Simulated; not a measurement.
# Single-point calculation, with input and output: HfSiO4

HfSiO4 (12 atoms in the cell), computed with DFT PBEsol, scalar-relativistic, plane waves, PAW, no spin polarisation.

The structure derives from a Materials Project entry. Figures and captions count atoms from 1; the log counts them from 0 in places.

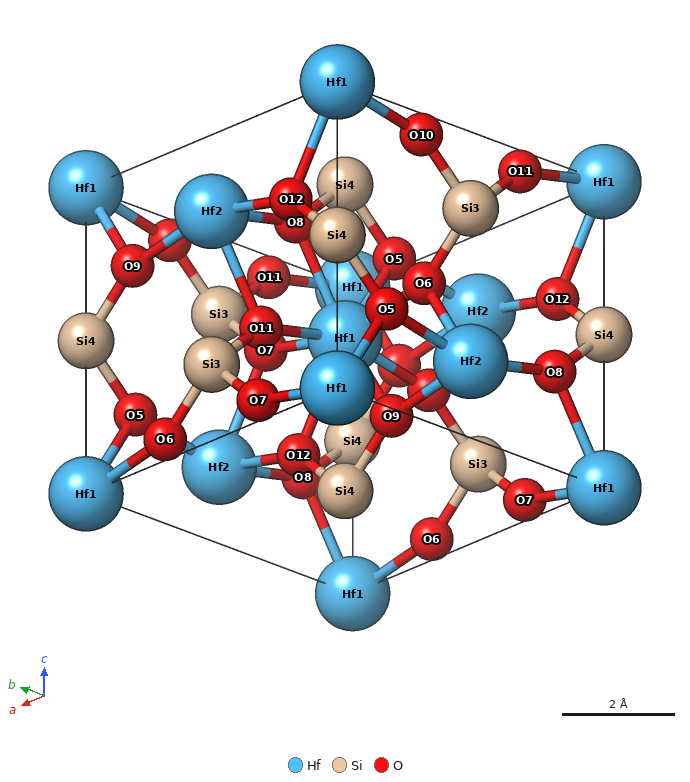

*The structure as given in the input (ball-and-stick view of the cell 2 times as large as that of the calculation, set on its symmetry axes, seen at an oblique angle; atoms are numbered from 1 in the order of the input). An atom can appear more than once, as a periodic image.*

Input file:
```yaml
crystal:
  lattice:
    - [-3.2767016805, 3.2767016805, 2.9822469604]
    - [3.2767016805, -3.2767016805, 2.9822469604]
    - [3.2767016805, 3.2767016805, -2.9822469604]
  atoms:
    - { symbol: Hf, position: [0.0, 0.0, 0.0] }
    - { symbol: Hf, position: [0.75, 0.25, 0.5] }
    - { symbol: Si, position: [0.25, 0.75, 0.5] }
    - { symbol: Si, position: [0.5, 0.5, 0.0] }
    - { symbol: O, position: [0.13408755, 0.31920077, 0.81488678] }
    - { symbol: O, position: [0.06920077, 0.75431398, 0.68511322] }
    - { symbol: O, position: [0.06920077, 0.38408755, 0.31488678] }
    - { symbol: O, position: [0.50431398, 0.31920077, 0.18511322] }
    - { symbol: O, position: [0.68079923, 0.49568602, 0.81488678] }
    - { symbol: O, position: [0.61591245, 0.93079923, 0.68511322] }
    - { symbol: O, position: [0.24568602, 0.93079923, 0.31488678] }
    - { symbol: O, position: [0.68079923, 0.86591245, 0.18511322] }
basis:
  ecutwfc: 420
kpoints:
  mp_grid: { grid: [4, 4, 4] }
hamiltonian:
  xc: pbesol
scf:
  occupations: { method: gaussian, width: 0.1 }
output:
  forces: true
  stress: true
  eigenvalues: true
```

Machine: 8 threads of AMD EPYC (Zen 4), 24 GiB of memory available, shared host.

Launch command:
```bash
dft run input.yaml --threads 8 --pin off --max-ram 16384MiB --backend cpu --events-out ev --progress --plain --runs-dir out
```

The program's output:
```
Engine: dft, x86_64-unknown-linux-gnu
Pseudopotentials: kind: paw
Pseudopotential: Hf, paw, valence charge 26, recommended cutoff 420 eV (normal), Hf.paw
Pseudopotential: Si, paw, valence charge 4, recommended cutoff 420 eV (normal), Si.paw
Pseudopotential: O, paw, valence charge 6, recommended cutoff 420 eV (normal), O.paw
Functional definition: PBEsol
  exchange = pbesol_x
  correlation = pbesol_c
Crystal: 12 atoms, lattice volume = 128.079 Å³
Basis set: ecut = 420 eV, 2497 PW (Γ), exchange–correlation on 80×80×80 points (8 copies of the dense FFT grid, shifted against one another)
Bands: 66, of which v1, the nominal top of the filled ones, is band 54 counted from 1 (53 counted from 0)
Symmetry: 16 space group operations
Space group: I41/amd (ITA 141), of the structure as read, at distance tolerance 5.0e-5 Å
k-points: 13 of 64
Non-local potential: Hf, projectors of the file, l = 0: 3, l = 1: 2, l = 2: 2, l = 3: 3
Non-local potential: Si, projectors of the file, l = 0: 2, l = 1: 2, l = 2: 2
Non-local potential: O, projectors of the file, l = 0: 2, l = 1: 2, l = 2: 1
PAW form: soft (Blöchl's): semilocal exchange-correlation on the pseudo side does not see the compensation charge
PAW frozen core: Hf, regenerated for the run's functional, and the local potential with it (the file was generated under x = pbe(κ = 0.804, μ = 0.2195149727645171), c = pbe(β = 0.06672455060314922))
PAW frozen core: Si, regenerated for the run's functional, and the local potential with it (the file was generated under x = pbe(κ = 0.804, μ = 0.2195149727645171), c = pbe(β = 0.06672455060314922))
PAW frozen core: O, regenerated for the run's functional, and the local potential with it (the file was generated under x = pbe(κ = 0.804, μ = 0.2195149727645171), c = pbe(β = 0.06672455060314922))
PAW one-centre angular grid: Hf, 590 points (default); XC on 64 Gauss nodes
PAW one-centre angular grid: Si, 110 points (default); XC on 64 Gauss nodes
PAW one-centre angular grid: O, 110 points (default); XC on 64 Gauss nodes
Initial density: superposition of atomic densities (neutral atoms: chi_scale 0, normalization atom), corrected by the library's trained network
Initial wavefunctions: pseudopotential atomic-orbital guess
Functional: x = pbesol(κ = 0.804, μ = 0.12345679012345678), c = pbesol(β = 0.046)
SCF iter   1: F=—  HF=-36944.328577 eV  |F-HF|=—  |Δ(HF+E_count)|=         —  Δρ=1.68e-2  dr2=2.98e-1  ethr=1.77e-3  ⟨swp⟩=6.3  Hψ=3474  notcnv=0
preconditioner: auto → Resta (q_TF=auto, 2.652 Å⁻¹)  ε∞=4.6  [insulator: Δε(μ)=5.164 eV  Ē_g=17.547 eV  σ=0.100 eV  W_gap=1.00  n_scr=42 (ndim 8)  ℏωp=33.5 eV  f_vac=0.042  D(μ)=0.00/eV (n_scr^D=0)  ε∞_Penn≈4.6]
SCF iter   2: F=—  HF=-36944.247585 eV  |F-HF|=—  |Δ(HF+E_count)|=   8.10e-2  Δρ=2.38e-3  dr2=3.00e-3  ethr=2.75e-4  ⟨swp⟩=2.0  Hψ=1417  notcnv=0  defer=57
SCF iter   3: F=—  HF=-36944.247801 eV  |F-HF|=—  |Δ(HF+E_count)|=   2.17e-4  Δρ=1.27e-3  dr2=1.14e-3  ethr=2.78e-6  ⟨swp⟩=3.0  Hψ=1733  notcnv=0  defer=19
automatic band count: iteration 3 solves 63 bands in place of 66: the levels show a gap, and the empty bands left out lie too high to hold charge; the band table lists the bands solved (type scf.n_extra_bands for more)
SCF iter   4: F=—  HF=-36944.248141 eV  |F-HF|=—  |Δ(HF+E_count)|=   3.40e-4  Δρ=4.52e-4  dr2=1.64e-4  ethr=1.06e-6  ⟨swp⟩=2.1  Hψ=1331  notcnv=0  defer=19
SCF iter   5: F=—  HF=-36944.248076 eV  |F-HF|=—  |Δ(HF+E_count)|=   6.48e-5  Δρ=1.02e-4  dr2=8.40e-6  ethr=1.52e-7  ⟨swp⟩=2.4  Hψ=1448  notcnv=0  defer=19
SCF iter   6: F=—  HF=-36944.248107 eV  |F-HF|=—  |Δ(HF+E_count)|=   3.07e-5  Δρ=1.93e-5  dr2=4.23e-7  ethr=7.78e-9  ⟨swp⟩=2.0  Hψ=1499  notcnv=0  defer=19
SCF iter   7: F=-36944.248107 eV  HF=-36944.248107 eV  |F-HF|=1.27e-9  |Δ(HF+E_count)|=   2.04e-7  Δρ=4.96e-6  dr2=2.49e-8  ethr=9.26e-11  ⟨swp⟩=7.5  Hψ=3381  notcnv=0
SCF 1 converged in 7 iterations: F = -36944.248107 eV  dr2 = 2.49e-8
  greatest PAW one-centre occupation: 0.999 electrons in one spin orbital (limit 2), on the Hf atom at site 1 (counted from 0), in its partial waves of l = 3
```

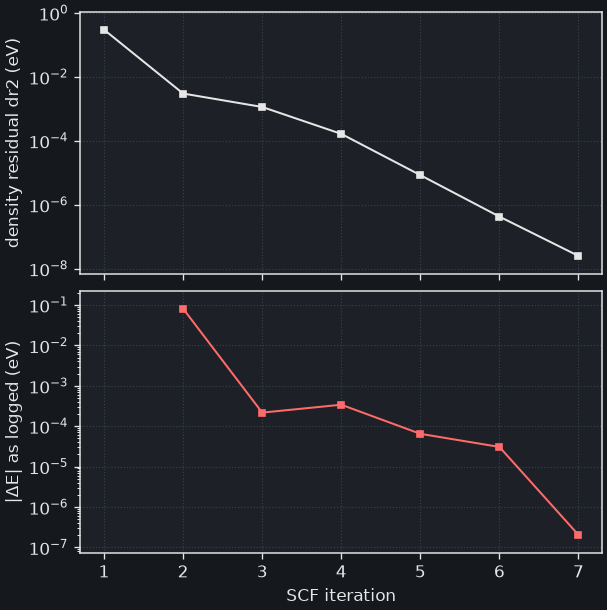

*Convergence of the self-consistent field: density residual dr2 and size of the energy change against the SCF iteration.*

The residual falls at every step.

```
SCF converged after 7 iterations
Free energy (F): -36944.248107 eV
Harris-Foulkes:  -36944.248107 eV  (|F-HF|=1.27e-9)
Internal energy: -36944.248107 eV  (E = F + TS)
E sigma→0 (E₀):  -36944.248107 eV
Fermi energy:    12.746220 eV
--- Per-component energies (eV) ---
  E_band       = -204.666657
  E_kinetic    = 2345.743282
  E_local      = -15929.828897  (includes V_loc(G=0)·N_el)
  E_nonlocal   = -2038.023982
  E_hartree    = 7123.069907
  E_xc         = -1291.483841
  E_vxc        = -1378.915260  (∫ρ·V_xc dr)
  E_paw        = -15833.867820  (= ΣΔE_a)
  E_vpaw       = 2550.206055  (= ΣTr[D̂ρ^β])
  E_aug_tail   = 0.019944  (compensation charges beyond the density's cutoff)
  E_ewald      = -11322.724308
  E_core_change = 2.847608  (= ΣΔE_core)
  E_smearing   = -0.000000  (= −TS)
  E_closure    = 0.000000  (closes the sum)
  Σ components = -36944.248107   (vs F -36944.248107, Δ=0.00e0)
--- Forces (eV/Å), atoms counted from 1 ---
  atom   1  Hf     0.00000000    -0.00000000     0.00000000
  atom   2  Hf     0.00000000    -0.00000000     0.00000000
  atom   3  Si     0.00000000     0.00000000     0.00000000
  atom   4  Si    -0.00000000     0.00000000     0.00000000
  atom   5  O      0.00000000    -0.12099562    -0.14473120
  atom   6  O      0.12099562     0.00000000    -0.14473120
  atom   7  O     -0.12099562    -0.00000000    -0.14473120
  atom   8  O      0.00000000     0.12099562    -0.14473120
  atom   9  O     -0.12099562    -0.00000000     0.14473120
  atom  10  O      0.00000000     0.12099562     0.14473120
  atom  11  O     -0.00000000    -0.12099562     0.14473120
  atom  12  O      0.12099562     0.00000000     0.14473120
  max |Σ_I F_I| component: 8.33e-17 eV/Å
--- Stress (GPa, compression-positive) ---
        2.401758      -0.000000       0.000000
       -0.000000       2.401758      -0.000000
        0.000000      -0.000000       1.807248
  P = ⅓ Tr σ = 2.2036 GPa (22.036 kbar)
--- Band table (eV; the first three rows and the last of 13) ---
  k-point 0: bands = ["-50.1651", "-50.1559", "-19.0373", "-19.0373", "-18.9460", "-18.9334", "-18.8435", "-18.8435", "-9.1280", "-8.0445", "-7.2269", "-7.0972", "-6.6197", "-6.6197", "-6.5409", "-6.5409", "-0.0635", "-0.0590", "-0.0527", "-0.0527", "-0.0360", "-0.0360", "-0.0332", "-0.0306", "-0.0295", "-0.0292", "-0.0205", "-0.0205", "-0.0171", "-0.0171", "2.2699", "3.9198", "4.1623", "4.6160", "4.6160", "5.4462", "5.6780", "5.8203", "6.7031", "6.9474", "6.9474", "7.1047", "7.5877", "7.5877", "8.4393", "8.4393", "9.2087", "9.2087", "9.2423", "9.3749", "9.4872", "9.4930", "9.4930", "10.0419", "15.8787", "16.1374", "16.1574", "16.3090", "16.3090", "17.1797", "17.3817", "17.3817", "17.4283"]
  k-point 1: bands = ["-50.1637", "-50.1572", "-19.0438", "-19.0111", "-18.9715", "-18.9092", "-18.8743", "-18.8356", "-8.9045", "-8.0885", "-7.1357", "-7.0462", "-6.7433", "-6.7415", "-6.6965", "-6.6372", "-0.0664", "-0.0621", "-0.0553", "-0.0477", "-0.0468", "-0.0438", "-0.0397", "-0.0345", "-0.0325", "-0.0306", "-0.0302", "-0.0186", "-0.0145", "-0.0130", "2.7884", "4.3031", "4.5332", "4.5537", "4.6741", "5.8685", "5.9397", "6.0093", "6.1581", "6.2155", "7.0706", "7.1969", "7.3565", "7.6081", "8.3022", "8.6129", "8.7800", "8.9953", "9.0223", "9.1837", "9.1861", "9.3339", "9.4711", "9.7909", "15.6651", "15.7011", "16.2058", "16.2827", "17.0361", "17.0827", "17.2226", "17.7592", "17.8477"]
  k-point 2: bands = ["-50.1605", "-50.1605", "-19.0242", "-19.0242", "-18.9451", "-18.9451", "-18.8558", "-18.8558", "-8.4033", "-8.4033", "-6.9616", "-6.9616", "-6.9055", "-6.9055", "-6.8115", "-6.8115", "-0.0665", "-0.0665", "-0.0614", "-0.0614", "-0.0473", "-0.0473", "-0.0419", "-0.0419", "-0.0312", "-0.0312", "-0.0218", "-0.0218", "-0.0137", "-0.0137", "3.9014", "3.9014", "5.0873", "5.0873", "5.1270", "5.1270", "5.5775", "5.5775", "6.6031", "6.6031", "7.0350", "7.0350", "7.4684", "7.4684", "7.9604", "7.9604", "8.6938", "8.6938", "9.0557", "9.0557", "9.1149", "9.1149", "9.4411", "9.4411", "15.4531", "15.4531", "16.5768", "16.5768", "16.6169", "16.6169", "17.9751", "17.9751", "19.0916"]
  k-point 12: bands = ["-50.1605", "-50.1605", "-19.0523", "-19.0523", "-18.9412", "-18.9412", "-18.8306", "-18.8306", "-8.5260", "-8.5260", "-7.2662", "-7.2662", "-6.6607", "-6.6607", "-6.5169", "-6.5169", "-0.0578", "-0.0578", "-0.0566", "-0.0566", "-0.0423", "-0.0423", "-0.0392", "-0.0392", "-0.0305", "-0.0305", "-0.0263", "-0.0263", "-0.0112", "-0.0112", "3.0754", "3.0754", "4.7625", "4.7625", "5.1647", "5.1647", "6.2855", "6.2855", "7.0166", "7.0166", "7.0188", "7.0188", "8.0720", "8.0720", "8.1570", "8.1570", "8.5302", "8.5302", "8.6788", "8.6788", "8.9406", "8.9406", "9.1820", "9.1820", "16.3648", "16.3648", "16.6880", "16.6880", "16.8601", "16.8601", "17.4454", "17.4454", "18.4689"]
```

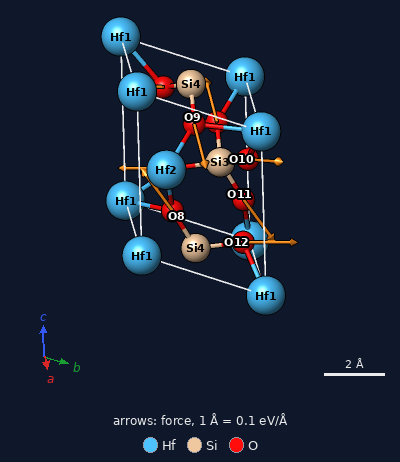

*Forces on the atoms as orange arrows (ball-and-stick view of the cell of the calculation, seen at an oblique angle; atoms are numbered from 1 in the order of the input).*

The largest act on all 8 O atoms (0.19 eV/Å). The geometry is not a stationary point of this energy.

Results in brief:

```json
{"quantity": "outcome", "value": "converged"}
{"quantity": "space group (tolerance 0.01 Å)", "value": "I4₁/amd (141)"}
{"quantity": "electrons treated", "value": "108"}
{"quantity": "free energy", "value": "−36944.2481 eV"}
{"quantity": "Fermi energy", "value": "12.746 eV"}
{"quantity": "gap on the k-point mesh", "value": "5.41 eV"}
{"quantity": "pressure", "value": "2.20 GPa"}
{"quantity": "largest force (length of the vector)", "value": "0.189 eV/Å"}
{"quantity": "wall time", "value": "0.96 s (CPU time 5.3 s)"}
{"quantity": "peak memory", "value": "0.77 GiB"}
```

Notes:

Spin–orbit coupling is left out, which matters for Hf.
